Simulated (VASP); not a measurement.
# VSe₂: zone-centre modes as displacements

VSe₂ (space group P3̄m1, No. 164), a = 3.433 Å and c = 6.003 Å. The arrows show how the atoms move in one of the vibrations at the zone centre; half a period later all arrows turn round. Modes computed with PBEsol+U in VASP (12 × 12 × 6 k-points), at the computed lattice constants.

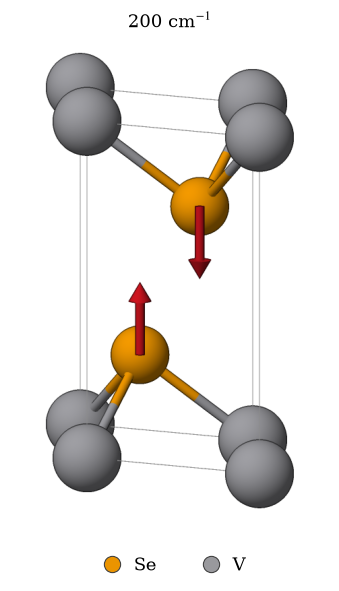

The mode at 200 cm⁻¹: only Se atoms move.

The run is spin-polarised. Its layers are held together partly by dispersion forces, which PBEsol+U leaves out, so spacings and soft modes between them are uncertain. Below a transition temperature real VSe₂ is distorted by a charge-density wave; this is the undistorted cell.

Cost of the run (VASP, finite displacements, PBEsol+U, spin-polarised, VSe2, 3 atoms, k-mesh 12×12×6, cutoff 450 eV): 6.8 min of wall time on 4 MPI ranks of Intel Xeon 6975P-C (Granite Rapids), shared host.
